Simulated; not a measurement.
**Run report: GeH4O2, geometry relaxation**

The run: geometry relaxation of GeH4O2. Method and program: RKS PBE0-D4/def2-TZVP.

Figures and captions count atoms from 1; the log counts them from 0 in places.

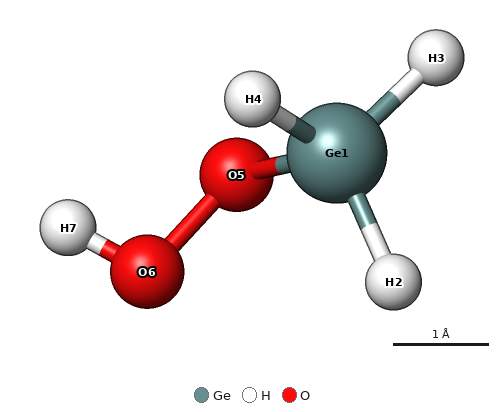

The input geometry (ball-and-stick view, seen at an oblique angle; atoms are numbered from 1 in the order of the input). Sticks mark near contacts.

### The input
```yaml
crystal:
  periodic: [false, false, false]
  atoms:
    - {symbol: Ge, position_ang: [-1.230960, -0.760892, -0.027427]}
    - {symbol: H, position_ang: [-0.757506, -0.739214, -1.482874]}
    - {symbol: H, position_ang: [-0.895931, -2.066038, 0.701240]}
    - {symbol: H, position_ang: [-2.711558, -0.371926, 0.098360]}
    - {symbol: O, position_ang: [-0.269355, 0.467418, 0.906192]}
    - {symbol: O, position_ang: [-0.465558, 1.702988, 0.195411]}
    - {symbol: H, position_ang: [-0.829213, 2.257368, 0.896524]}
basis:
  gaussian: {orbitals: def2-TZVP}
hamiltonian: {xc: pbe0, dispersion: d4}
relax: {f_tol: 0.005, max_steps: 200}
```

Run on 8 threads of Intel Xeon, 31 GiB of memory available, shared host.

Command:
```bash
dft run in.yaml --threads 8 --pin off --events-out ev --progress --plain --max-ram 19148MiB
```

### Output
```
Functional definition: PBE0
  name "PBE0"
  cite "Adamo & Barone, J. Chem. Phys. 110, 6158 (1999) doi:10.1063/1.478522"
  cite "Perdew, Burke & Ernzerhof, Phys. Rev. Lett. 77, 3865 (1996) doi:10.1103/PhysRevLett.77.3865"
  parent pbe
  parameter a = 0.25
  parameter kappa = 0.804
  parameter beta = 0.06672455060314922
  exchange = (1 - a)*pbe_x(kappa = kappa, mu = beta*pi^2/3) + a*exact_x
  correlation = pbe_c(beta = beta)
879 factors; their error is unknown
mean field evaluation 1: about -60662.2459 eV, gradient 4.2e1 eV
mean field evaluation 2: about -60659.3148 eV, gradient 5.9e1 eV
mean field evaluation 4: about -60664.8187 eV, gradient 4.6e0 eV
mean field evaluation 8: about -60664.8516 eV, gradient 4.3e-2 eV
mean field evaluation 16: about -60665.1291 eV, gradient 5.6e-5 eV
mean field -60665.12905804 eV, -2229.4023725816 hartree, gradient 5.6e-5 eV, S^2 0.000000; 0 other end points of the search recorded, 0 dependent functions left out
the calculation of the forces begins
reference -60665.12908431 eV, -2229.4023735471 hartree; 26, 26 occupied and 108, 108 virtual orbitals, 879 factors
relax step   1: F+E_penalty+E_count = -60665.20665050 eV  Δ(F+E_penalty+E_count) = +0.000e0 eV  max|allowed force component| = 2.484e-1 eV/Å  Δτ_max = 0.0000 Å  (25 SCF iters, accepted)
these checks for a lower state are left out or cut short: starts, cluster_reference, orbital_swaps, neighbouring_geometries, increment
879 factors; their error is unknown
mean field -60665.13091794 eV, -2229.4024409316 hartree, gradient 2.3e-5 eV, S^2 0.000000; 0 other end points of the search recorded, 0 dependent functions left out
the calculation of the forces begins
reference -60665.13094426 eV, -2229.4024418988 hartree; 26, 26 occupied and 108, 108 virtual orbitals, 879 factors
relax step   2: F+E_penalty+E_count = -60665.20854478 eV  Δ(F+E_penalty+E_count) = -1.894e-3 eV  max|allowed force component| = 8.081e-2 eV/Å  Δτ_max = 0.0178 Å  (30 SCF iters, accepted)
these checks for a lower state are left out or cut short: starts, cluster_reference, orbital_swaps, neighbouring_geometries, increment
879 factors; their error is unknown
mean field -60665.13126728 eV, -2229.4024537697 hartree, gradient 2.2e-5 eV, S^2 0.000000; 0 other end points of the search recorded, 0 dependent functions left out
the calculation of the forces begins
reference -60665.13129358 eV, -2229.4024547363 hartree; 26, 26 occupied and 108, 108 virtual orbitals, 879 factors
relax step   3: F+E_penalty+E_count = -60665.20894090 eV  Δ(F+E_penalty+E_count) = -3.961e-4 eV  max|allowed force component| = 8.424e-3 eV/Å  Δτ_max = 0.0059 Å  (32 SCF iters, accepted)
these checks for a lower state are left out or cut short: starts, cluster_reference, orbital_swaps, neighbouring_geometries, increment
879 factors; their error is unknown
mean field evaluation 32: about -60664.8532 eV, gradient 2.2e-4 eV
mean field -60665.13129173 eV, -2229.4024546682 hartree, gradient 2.1e-5 eV, S^2 0.000000; 0 other end points of the search recorded, 0 dependent functions left out
the calculation of the forces begins
reference -60665.13131803 eV, -2229.4024556348 hartree; 26, 26 occupied and 108, 108 virtual orbitals, 879 factors
relax step   4: F+E_penalty+E_count = -60665.20896791 eV  Δ(F+E_penalty+E_count) = -2.701e-5 eV  max|allowed force component| = 4.556e-3 eV/Å  Δτ_max = 0.0027 Å  (31 SCF iters, accepted)
these checks for a lower state are left out or cut short: starts, cluster_reference, orbital_swaps, neighbouring_geometries, increment
879 factors; their error is unknown
mean field -60665.13131446 eV, -2229.4024555036 hartree, gradient 2.3e-5 eV, S^2 0.000000; 0 other end points of the search recorded, 0 dependent functions left out
the calculation of the forces begins
reference -60665.13134077 eV, -2229.4024564704 hartree; 26, 26 occupied and 108, 108 virtual orbitals, 879 factors
relax step   5: F+E_penalty+E_count = -60665.20899266 eV  Δ(F+E_penalty+E_count) = -2.474e-5 eV  max|allowed force component| = 5.863e-3 eV/Å  Δτ_max = 0.0052 Å  (31 SCF iters, accepted)
these checks for a lower state are left out or cut short: starts, cluster_reference, orbital_swaps, neighbouring_geometries, increment
879 factors; their error is unknown
mean field -60665.13131711 eV, -2229.4024556008 hartree, gradient 2.4e-5 eV, S^2 0.000000; 0 other end points of the search recorded, 0 dependent functions left out
the calculation of the forces begins
reference -60665.13134342 eV, -2229.4024565677 hartree; 26, 26 occupied and 108, 108 virtual orbitals, 879 factors
relax step   6: F+E_penalty+E_count = -60665.20899540 eV  Δ(F+E_penalty+E_count) = -2.740e-6 eV  max|allowed force component| = 1.942e-3 eV/Å  Δτ_max = 0.0016 Å  (32 SCF iters, accepted)
879 factors; their error is unknown
mean field evaluation 64: about -60664.8533 eV, gradient 1.2e-1 eV
```

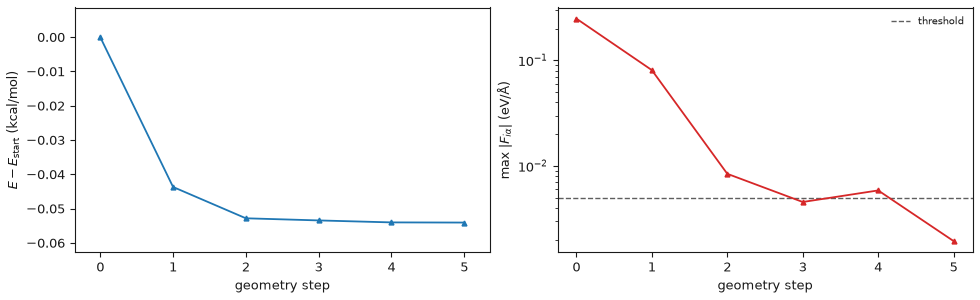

Progress of the relaxation, step by step (the first geometry is step 0 here and step 1 in the log).

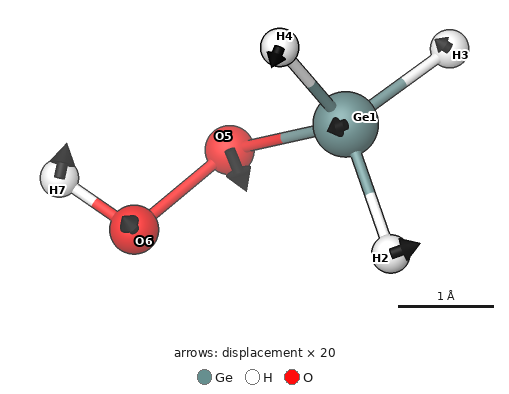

The starting structure with the displacements as black arrows, magnified 20 times (ball-and-stick view, seen at a tilt). The two geometries are laid on each other by the best rigid fit. The largest move after the best rigid fit is that of O5, 0.025 Å. Largest moves by element: O 0.025 Å, H 0.019 Å, Ge 0.012 Å. Distances before and after: Ge1–O5 1.818 → 1.809 Å. After 5 geometry steps the energy has fallen by 0.05 kcal/mol. Largest force component: 0.25 eV/Å at the start, 0.0019 eV/Å at the end. (Atoms are counted from 1 in the order of the input.)

```
mean field -60665.13131711 eV, -2229.4024556008 hartree, gradient 2.4e-5 eV, S^2 0.000000; 1 other end points of the search recorded, 0 dependent functions left out
the calculation of the forces begins
reference -60665.13134342 eV, -2229.4024565677 hartree; 26, 26 occupied and 108, 108 virtual orbitals, 879 factors
Total energy: -60665.20902171 eV, -2229.4053111922 hartree
Atom 0 at    -1.225895    -0.750159    -0.023702 Å, force    -0.000798    -0.000204    -0.000416 eV/Å
Atom 1 at    -0.759104    -0.756144    -1.484109 Å, force     0.000395     0.000034    -0.000042 eV/Å
Atom 2 at    -0.902192    -2.060162     0.705915 Å, force    -0.000233     0.000240     0.000059 eV/Å
Atom 3 at    -2.708493    -0.364031     0.089643 Å, force    -0.000013    -0.000377     0.000420 eV/Å
Atom 4 at    -0.249279     0.466386     0.891311 Å, force     0.000197     0.001942    -0.001211 eV/Å
Atom 5 at    -0.478089     1.706624     0.197205 Å, force     0.000911    -0.001430     0.001527 eV/Å
Atom 6 at    -0.837029     2.247192     0.911164 Å, force    -0.000459    -0.000206    -0.000338 eV/Å
Dipole moment:    -0.326533    -0.058145     0.050222 e Å
```

### Trajectory as extended XYZ (Å, eV, eV/Å), 6 frames, from step=1 to step=6
```
7
Properties=species:S:1:pos:R:3:forces:R:3 step=1 energy=-60665.20665
Ge   -1.2310   -0.7609   -0.0274    0.0792   0.2484   0.1639
H    -0.7575   -0.7392   -1.4829    0.0039  -0.0238  -0.0321
H    -0.8959   -2.0660    0.7012   -0.0013  -0.0335  -0.0043
H    -2.7116   -0.3719    0.0984   -0.0174  -0.0368  -0.0334
O    -0.2694    0.4674    0.9062   -0.0445  -0.1388  -0.0857
O    -0.4656    1.7030    0.1954   -0.0211  -0.0012  -0.0024
H    -0.8292    2.2574    0.8965    0.0012  -0.0143  -0.0061
7
Properties=species:S:1:pos:R:3:forces:R:3 step=2 energy=-60665.20855
Ge   -1.2305   -0.7515   -0.0218    0.0701   0.0752   0.0469
H    -0.7589   -0.7470   -1.4798   -0.0012  -0.0018  -0.0143
H    -0.8996   -2.0624    0.7014   -0.0019  -0.0086   0.0108
H    -2.7162   -0.3764    0.0891    0.0074   0.0097   0.0077
O    -0.2535    0.4685    0.8984   -0.0697  -0.0808  -0.0480
O    -0.4710    1.7055    0.1958   -0.0046   0.0089  -0.0034
H    -0.8304    2.2530    0.9043   -0.0001  -0.0026   0.0003
7
Properties=species:S:1:pos:R:3:forces:R:3 step=3 energy=-60665.20894
Ge   -1.2280   -0.7503   -0.0222    0.0084   0.0002  -0.0004
H    -0.7587   -0.7476   -1.4817   -0.0016  -0.0038  -0.0009
H    -0.9003   -2.0615    0.7033   -0.0007  -0.0004   0.0003
H    -2.7126   -0.3720    0.0906   -0.0002   0.0046   0.0011
O    -0.2548    0.4663    0.8968   -0.0035  -0.0057  -0.0001
O    -0.4735    1.7041    0.1956   -0.0012   0.0060  -0.0020
H    -0.8322    2.2507    0.9050   -0.0012  -0.0010   0.0020
7
Properties=species:S:1:pos:R:3:forces:R:3 step=4 energy=-60665.20897
Ge   -1.2272   -0.7503   -0.0226   -0.0016  -0.0046  -0.0038
H    -0.7588   -0.7502   -1.4824   -0.0004  -0.0021  -0.0002
H    -0.9008   -2.0614    0.7039   -0.0003   0.0010   0.0004
H    -2.7113   -0.3696    0.0904    0.0010   0.0021   0.0003
O    -0.2538    0.4663    0.8954    0.0029   0.0024   0.0023
O    -0.4751    1.7048    0.1960   -0.0002   0.0022  -0.0009
H    -0.8332    2.2501    0.9068   -0.0013  -0.0010   0.0019
7
Properties=species:S:1:pos:R:3:forces:R:3 step=5 energy=-60665.20899
Ge   -1.2261   -0.7502   -0.0236   -0.0046  -0.0034  -0.0014
H    -0.7588   -0.7552   -1.4839   -0.0002  -0.0002   0.0005
H    -0.9020   -2.0603    0.7056    0.0002   0.0004  -0.0004
H    -2.7091   -0.3652    0.0899    0.0015  -0.0002  -0.0007
O    -0.2504    0.4663    0.8920    0.0026   0.0059   0.0003
O    -0.4780    1.7063    0.1969    0.0013  -0.0016   0.0015
H    -0.8358    2.2480    0.9106   -0.0007  -0.0009   0.0002
7
Properties=species:S:1:pos:R:3:forces:R:3 step=6 energy=-60665.20900
Ge   -1.2259   -0.7502   -0.0237   -0.0008  -0.0002  -0.0004
H    -0.7591   -0.7561   -1.4841    0.0004   0.0000   0.0000
H    -0.9022   -2.0602    0.7059   -0.0002   0.0002   0.0001
H    -2.7085   -0.3640    0.0896    0.0000  -0.0004   0.0004
O    -0.2493    0.4664    0.8913    0.0002   0.0019  -0.0012
O    -0.4781    1.7066    0.1972    0.0009  -0.0014   0.0015
H    -0.8370    2.2472    0.9112   -0.0005  -0.0002  -0.0003
```

### Key numbers

```csv
quantity,value
outcome,converged
total energy,−60665.2090 eV
mean-field energy,−60665.1313 eV
dispersion energy,−0.0777 eV
SCF solution under orbital rotations,stable
largest force (length of the vector) at the end,0.002 eV/Å
dipole moment,1.61 D
wall time,3 s (CPU time 19 s)
peak memory,0.54 GiB
```
